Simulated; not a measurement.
Input file:

```
crystal:
  lattice:
    - [2.53076403, 0.0, 0.0]
    - [-1.26538201, 2.19170594, 0.0]
    - [0.0, 0.0, 8.26181508]
  atoms:
    - { symbol: Cu, position: [0.0, 0.0, 0.0] }
    - { symbol: Cu, position: [0.3333333295857175, 0.6666666697084374, 0.25] }
    - { symbol: Cu, position: [0.0, 0.0, 0.5] }
    - { symbol: Cu, position: [0.6666666704142826, 0.33333333029156276, 0.75] }
basis:
  ecutwfc: 625.861883657724
kpoints:
  mp_grid:
    grid: [10, 10, 3]
    shift: [0.0, 0.0, 0.0]
  band_path:
    path:
      - [0.0, 0.0, 0.0]
      - [0.5, 0.0, 0.0]
      - [0.33333, 0.33333, 0.0]
      - [0.0, 0.0, 0.0]
      - [0.0, 0.0, 0.5]
    npoints: 8
hamiltonian:
  xc: r2scan
  pseudopotentials:
    kind: paw
scf:
  n_extra_bands: 8
  convergence:
    dr2_threshold: 1.0e-07
  occupations:
    method: cold
    width: 0.15
output:
  write_density: true
  write_potential: true
  volumetric_format: npy
  elf: true
  forces: true
```

Command:

```sh
python bands_cu.py
```

Below, planes, directions and counts refer to the conventional cell (a = 2.53 Å, b = 2.53 Å, c = 8.26 Å, α = 90.00°, β = 90.00°, γ = 120.00°).

Space group P6₃/mmc; a structure from a database of computed crystals, not necessarily the ambient phase; computed without spin polarisation.

Method: DFT r2SCAN, plane waves, PAW.

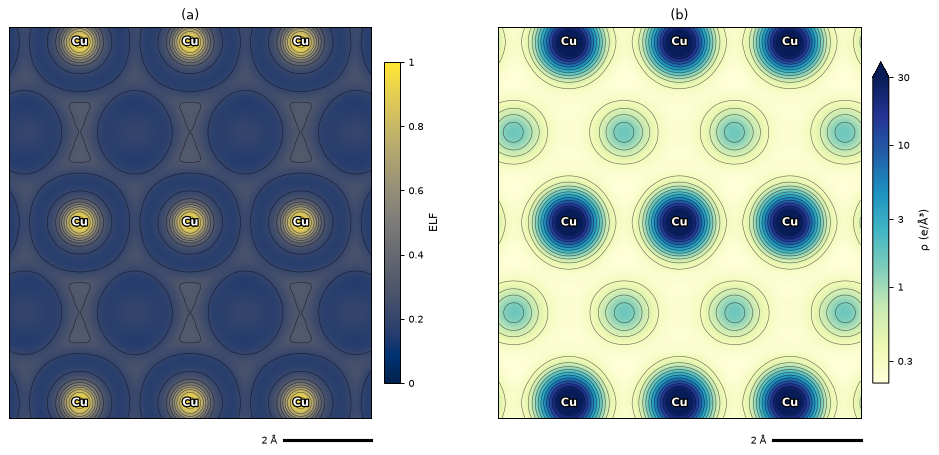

Cu. (a) electron localisation function; (b) valence electron density on the (100) plane of the conventional cell.

The density is the valence pseudo-density of a PAW calculation; it isn't the true density close to the nuclei.

Q: What do the fields say about this system?

A:
- Atoms in the plane: Cu.
- Atoms just off the plane (Cu, 0.7 Å away) can leave unmarked features too.
- Cu–Cu (2.53 Å): ρ is about 0.27 e/Å³ halfway; the ELF is about 0.20 at the midpoint; no localised pair shows between them.
- Between the atoms the lowest density in this plane is 0.21 e/Å³.
- The features right at Cu lie inside the PAW spheres, where the map follows smoothed inner orbitals and isn't to be read closely.

Cost: the run behind this (4 atoms in its input) took 13 s (wall time) on one thread of AMD EPYC 7R43 (Zen 3). The host was shared, so the time is rough. The program was a development build.
